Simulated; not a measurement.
System: EuCd2P2, space group P-3m1.

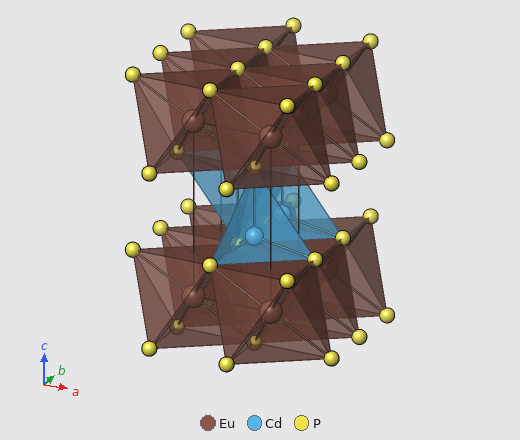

The structure (europium brown, cadmium blue, phosphorus yellow). 1×2×1 cells are drawn. Some periodic images of atoms are drawn too.

```cif
data_structure
_symmetry_space_group_name_H-M 'P 1'
_symmetry_Int_Tables_number 1
_cell_length_a 4.3397
_cell_length_b 4.3397
_cell_length_c 7.1326
_cell_angle_alpha 90.000
_cell_angle_beta 90.000
_cell_angle_gamma 120.000
_cell_volume 116.33
loop_
_atom_site_label
_atom_site_type_symbol
_atom_site_fract_x
_atom_site_fract_y
_atom_site_fract_z
_atom_site_occupancy
Eu1 Eu 0.00000 0.00000 0.00000 1
Cd2 Cd 0.66667 0.33333 0.36159 1
Cd3 Cd 0.33333 0.66667 0.63841 1
P4 P 0.66667 0.33333 0.75297 1
P5 P 0.33333 0.66667 0.24703 1
```

Level of theory: LDA with U = 6 eV on Eu f; plane-wave spin-polarised DFT, collinear, default PAW files, self-consistent single point. Settings: cutoff 420 eV, 12×12×6 k-mesh, Fermi-Dirac occupations, smearing width 0.1 eV, search for lower states off, initial order ferro +, supercell matrix ([1, 0, 0], [0, 1, 0], [0, 0, 1]), starting moments 7 0 0 0 0 μB. The run is spin-polarised. Functional: LDA with U = 6 eV on Eu f. The cell is a computed entry of a database, at its computed volume; whether it is the phase that this substance takes at low temperature was not checked, so the results belong to this structure alone. The program's own search for lower states was off in the run that this rests on. The 4f shell is half filled, so it carries no orbital moment to first order.

Question: What does the calculation give for the site moment?

By Hund's rule a half-filled 4f shell holds seven parallel spins, so Eu carries about 7 μB. The site moments add up to 6.82 μB, near the cell's 7.00 μB; the rest lies between the atoms. Symmetry leaves 3 kinds of site among the 5 atoms, and equivalent atoms carry values of equal size. Of the site moment by atom, the largest in size is 6.87 μB, on Eu1.

Site moment by atom:

```csv
atom,site moment (μB)
Eu1,6.87
Cd2,0.00
Cd3,0.00
P4,-0.02
P5,-0.02
```

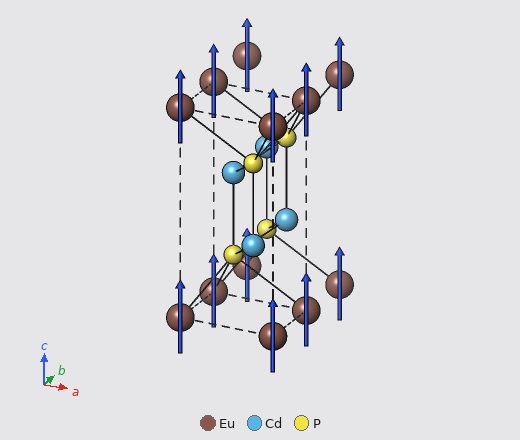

Site moment as arrows, the longest 6.87 μB. Up and down stand for the sign. Arrows give size and sign along the axis of quantisation, drawn up and down the page. Bonds to atoms that aren't drawn are left out. 1×2×1 cells are drawn.

Cost of the run (SCF, LDA+U, spin-polarised, EuCd2P2, 5 atoms, k-mesh 12×12×6, cutoff 420 eV): 23 s of wall time on 4 threads of Arm Neoverse V2, shared host.

[Logs and program files are shortened in this print: banners, set-up blocks, solver, clock and traceback lines can be left out without a mark of their own.]

[Logs are printed without paths, hosts, clocks, repeated set-up lines and the standing remarks that a program may print on its own settings, such as how far it seeks lower states.]

[Hosts, paths, dates, database ids (printed as entryN), source tags and the programs' standing remarks are cut or masked in the printed files.]

[Where a cell is said to come from a database of computed structures, the database is the Materials Project.]
